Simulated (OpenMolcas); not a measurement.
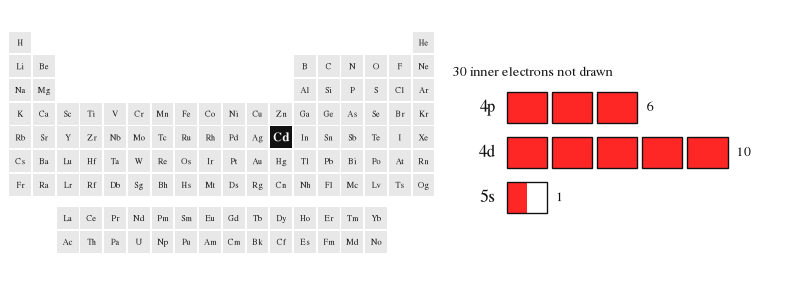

Fig. 1: Left, the place of cadmium in the periodic table; right, the outer shells of the leading configuration of the lowest level: a box for each of the 2l + 1 orbitals, shaded by the share of the shell that is filled, with the electron count at the right.

**Cd⁺: multiconfigurational calculation**

System: Cd⁺.
Method: state-averaged CASSCF, active space 1 electron in the shells 5s 5p, basis ANO-R1, X2C scalar Hamiltonian, spin-orbit coupling by RASSI with atomic mean-field integrals (OpenMolcas).

## Input
```
&GATEWAY
Coord
1

Cd 0.0 0.0 0.0
Basis=ANO-R1
Group=XYZ
NoMove
AngMom=0.0 0.0 0.0
AMFI
&SEWARD
&RASSCF
FileOrb=start.orb
Symmetry=1
Spin=2
nActEl=1 0 0
Inactive=14 9
Ras2=1 3
CIRoot=1 1 1
SDav=1
CIMx=300
Iter=120 100
PrWF=0.3
OrbListing=Nothing
MaxOrb=0
Atom
>>> COPY $Project.JobIph JOB001
&RASSCF
FileOrb=start.orb
Symmetry=2
Spin=2
nActEl=1 0 0
Inactive=14 9
Ras2=1 3
CIRoot=3 3 1
SDav=3
CIMx=300
Iter=120 100
PrWF=0.3
OrbListing=Nothing
MaxOrb=0
Atom
>>> COPY $Project.JobIph JOB002
&RASSI
NrOfJobIphs=2 1 3
1
1 2 3
IphNames
JOB001
JOB002
EJob
SpinOrbit
DIPRint=1.0
SOCoupling=1000.0
Subsets=2
MEES
Property=10
'ANGMOM' 1 'ANGMOM' 2 'ANGMOM' 3 'MLTPL  1' 1 'MLTPL  1' 2 'MLTPL  1' 3
'AMFI' 1 'AMFI' 2 'AMFI' 3 'MLTPL  2' 6
SOProperty=3
'ANGMOM' 1 'ANGMOM' 2 'ANGMOM' 3
```

The file start.orb holds starting orbitals from an earlier step. A driver script formed the levels outside the program, from RASSI's spin-orbit matrix and the active-space energies, averaged over the components of each term or state.

Hardware: 1 thread of Arm Neoverse N1, 24 GiB of memory available, shared host.

Run as:
```bash
OMP_NUM_THREADS=1 MOLCAS_MEM=2252 MOLCAS_PROJECT=a pymolcas a.inp > a.log  # once for each step of the input, in one work folder
```

## The program's output (extracts)
```
--- SEWARD ---
Basis set label: CD.ANO-R...6S4P3D1F.

      Electronic valence basis set:
      ------------------
      Associated Effective Charge  48.000000 au
      Associated Actual Charge     48.000000 au
      Nuclear Model: Finite nucleus - Gaussian distribution
        Gaussian exponent, Xi/bohr**(-2):  1.96486E+08

      Shell  nPrim  nBasis  Cartesian Spherical Contaminant
         s      23       6        X
         p      16       4        X
         d      12       3                 X
         f       6       1                 X
                  Relativistic X2C integrals
                  Atomic mean-field integrals
--- RASSCF ---
Wave function specifications:
      -----------------------------

      Number of closed shell electrons          46
      Number of electrons in active shells       1
      Max number of holes in RAS1 space          0
      Max nr of electrons in RAS3 space          0
      Number of inactive orbitals               23
      Number of active orbitals                  4
      Number of secondary orbitals              13
      Spin quantum number                      0.5
      State symmetry                             1
Orbital specifications:
      -----------------------

      Symmetry species                           1   2
                                                ag  au
      Frozen orbitals                            0   0
      Inactive orbitals                         14   9
      Active orbitals                            1   3
      RAS1 orbitals                              0   0
      RAS2 orbitals                              1   3
      RAS3 orbitals                              0   0
      Secondary orbitals                         6   7
      Deleted orbitals                           0   0
      Number of basis functions                 21  19
      Number of CSFs                             1
      Number of root(s) required                 1
      Iter CI   SX   CI       RASSCF       Energy    max ROT     max BLB   max BLB  Level Ln srch  Step   QN
          iter iter root      energy       change     param      element    value   shift minimum  type update
 Nr of preliminary CI iterations:   1
 ###############################################################################
 ###############################################################################
 ###                                                                         ###
 ###                                                                         ###
 ###    WARNING: Problems in orbital optimization.                           ###
 ###                                                                         ###
 ###                                                                         ###
 ###############################################################################
 ###############################################################################
  Warning: In symmetry  2, orbital p=  10 has diagonal density matrix element D(p,p) close to zero. D(p,p)=  0.000000E+00
  Warning: In symmetry  2, orbital p=  11 has diagonal density matrix element D(p,p) close to zero. D(p,p)=  0.000000E+00
        ...
  Warning: In symmetry  2, orbital p=  10 has diagonal density matrix element D(p,p) close to zero. D(p,p)=  0.000000E+00
  Warning: In symmetry  2, orbital p=  11 has diagonal density matrix element D(p,p) close to zero. D(p,p)=  0.000000E+00
  Warning: In symmetry  2, orbital p=  12 has diagonal density matrix element D(p,p) close to zero. D(p,p)=  0.000000E+00
        4   1    1    1  -591.11644268   -7.28E-12   0.00E+00   12  18 1 -5.19E-08   0.00   0.00    SX    NO
      Convergence after  4 iterations
        5   1    1    1  -591.11644268    8.19E-12   0.00E+00   12  18 1 -5.19E-08   0.00   0.00    SX    NO
      Natural orbitals and occupation numbers for root  1
      sym 1:   1.000000
      sym 2:   0.000000   0.000000   0.000000
::    RASSCF root number  1 Total energy:  -5591.11644268
--- RASSCF ---
Wave function specifications:
      -----------------------------

      Number of closed shell electrons          46
      Number of electrons in active shells       1
      Max number of holes in RAS1 space          0
      Max nr of electrons in RAS3 space          0
      Number of inactive orbitals               23
      Number of active orbitals                  4
      Number of secondary orbitals              13
      Spin quantum number                      0.5
      State symmetry                             2
Orbital specifications:
      -----------------------

      Symmetry species                           1   2
                                                ag  au
      Frozen orbitals                            0   0
      Inactive orbitals                         14   9
      Active orbitals                            1   3
      RAS1 orbitals                              0   0
      RAS2 orbitals                              1   3
      RAS3 orbitals                              0   0
      Secondary orbitals                         6   7
      Deleted orbitals                           0   0
      Number of basis functions                 21  19
      Number of CSFs                             3
      Number of root(s) required                 3
      Iter CI   SX   CI       RASSCF       Energy    max ROT     max BLB   max BLB  Level Ln srch  Step   QN
          iter iter root      energy       change     param      element    value   shift minimum  type update
 Nr of preliminary CI iterations:   1
 ###############################################################################
 ###############################################################################
 ###                                                                         ###
 ###                                                                         ###
 ###    WARNING: Problems in orbital optimization.                           ###
 ###                                                                         ###
 ###                                                                         ###
 ###############################################################################
 ###############################################################################
  Warning: In symmetry  1, orbital p=  15 has diagonal density matrix element D(p,p) close to zero. D(p,p)=  0.000000E+00
      Total energies have been shifted. Add                -5000.00 au
        ...
 ###############################################################################
 ###############################################################################
  Warning: In symmetry  1, orbital p=  15 has diagonal density matrix element D(p,p) close to zero. D(p,p)=  0.000000E+00
        4   1    1    0  -590.85683055   -1.82E-12   0.00E+00    7  10 2 -3.24E-08   0.50   0.00    SX    NO
      Convergence after  4 iterations
        5   1    1    0  -590.85683055    3.64E-12   0.00E+00    7  10 2 -3.24E-08   0.50   0.00    SX    NO
      Natural orbitals and occupation numbers for root  1
      sym 1:   0.000000
      sym 2:   0.000000   1.000000   0.000000
      Natural orbitals and occupation numbers for root  2
      sym 1:   0.000000
      sym 2:   1.000000   0.000000   0.000000
      Natural orbitals and occupation numbers for root  3
      sym 1:   0.000000
      sym 2:   0.000000   0.000000   1.000000
::    RASSCF root number  1 Total energy:  -5590.85683055
::    RASSCF root number  2 Total energy:  -5590.85683055
::    RASSCF root number  3 Total energy:  -5590.85683055
--- RASSI ---
SPIN-FREE ENERGIES:
  (Shifted by EMIN (a.u.) =      -5591.1164426758)

 SF State       Relative EMIN(au)   Rel lowest level(eV)    D:o, cm**(-1)      L_eff

     1             0.0000000000        0.0000000000              0.0000         0.0
     2             0.2596121273        7.0644058702          56978.2759         1.0
     3             0.2596121273        7.0644058702          56978.2759         1.0
     4             0.2596121273        7.0644058702          56978.2759         1.0
     Dipole printing threshold changed to   1.00000000E+00

++ Dipole transition strengths (spin-free states):
   -----------------------------------------------
     for osc. strength at least  1.00000000E+00

  ( Max oscillator strength is only   0.40301797922245858      )
--
Eigenvalues of complex Hamiltonian:
   -----------------------------------
  (Shifted by EMIN (a.u.) =      -5591.1164426758)

 SO State       Relative EMIN(au)   Rel lowest level(eV)    D:o, cm**(-1)     J-value

     1             0.0000000000        0.0000000000              0.0000         0.4
     2             0.0000000000        0.0000000000              0.0000         0.4
     3             0.2485591421        6.7636388197          54552.4261         0.4
     4             0.2485591421        6.7636388197          54552.4261         0.4
     5             0.2651386199        7.2147893955          58191.2009         1.4
     6             0.2651386199        7.2147893955          58191.2009         1.4
     7             0.2651386199        7.2147893955          58191.2009         0.8
     8             0.2651386199        7.2147893955          58191.2009         0.8
Weights of the five most important spin-orbit-free states for each spin-orbit state.

 SO State  Total energy (au)           Spin-free states, spin, and weights
 -------------------------------------------------------------------------------------------------------
    1         0.000000       1 0.5  1.0000    4 0.5  0.0000    3 0.5  0.0000    2 0.5  0.0000
    2         0.000000       1 0.5  1.0000    4 0.5  0.0000    3 0.5  0.0000    2 0.5  0.0000
    3         0.248559       4 0.5  0.3333    3 0.5  0.3333    2 0.5  0.3333    1 0.5  0.0000
    4         0.248559       4 0.5  0.3333    3 0.5  0.3333    2 0.5  0.3333    1 0.5  0.0000
    5         0.265139       4 0.5  0.6667    3 0.5  0.1667    2 0.5  0.1667    1 0.5  0.0000
    6         0.265139       4 0.5  0.6667    3 0.5  0.1667    2 0.5  0.1667    1 0.5  0.0000
    7         0.265139       3 0.5  0.5000    2 0.5  0.5000    4 0.5  0.0000    1 0.5  0.0000
    8         0.265139       3 0.5  0.5000    2 0.5  0.5000    4 0.5  0.0000    1 0.5  0.0000
 -------------------------------------------------------------------------------------------------------
```

## Spin-orbit levels, grouped by J and assigned

| Configuration | Level | E (cm⁻¹) | LS purity (%) | Landé g |
| --- | --- | --- | --- | --- |
| 5s | ²S₁/₂ | 0 | 100 | 2.002 |
| 5p | ²P°₁/₂ | 54,550 | 100 | 0.666 |
| 5p | ²P°₃/₂ | 58,190 | 100 | 1.334 |

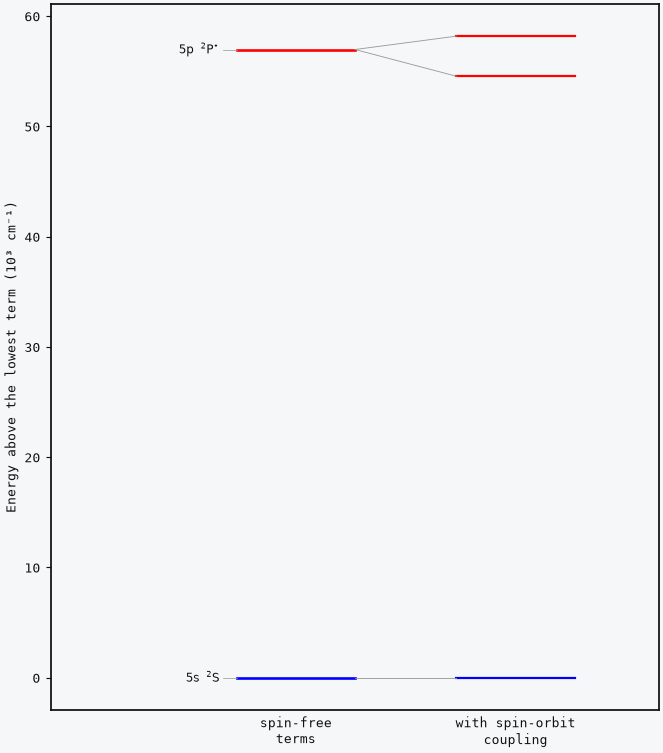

Fig. 2: Terms of Cd II (Cd⁺) without and with spin-orbit coupling; the J values are left off. 5s ²S (at 0) gives the one level J = 1/2; 5p ²P° (at 57,000 cm⁻¹) splits over 3,640 cm⁻¹ into J = 1/2, 3/2 from the bottom up (normal). The ground level lies 0 below the lowest term.

## Summary

```
                                 quantity                                      value
                                  outcome                                  converged
                             lowest level                                   5s ²S₁/₂
                      first excited level  5p ²P°₁/₂, 54,552 cm⁻¹ (measured: 44,136)
      energy of the lowest spin-free term                        −5591.11644 hartree
    energy of the lowest spin-orbit level                        −5591.11644 hartree
largest spread among components of a term                                   0.0 cm⁻¹
                                wall time                                        9 s
```

## Remarks

Against measured levels the run misses widely: 5p1 2P* J = 3/2 comes out at 58,191 cm⁻¹ where 46,619 cm⁻¹ is measured.
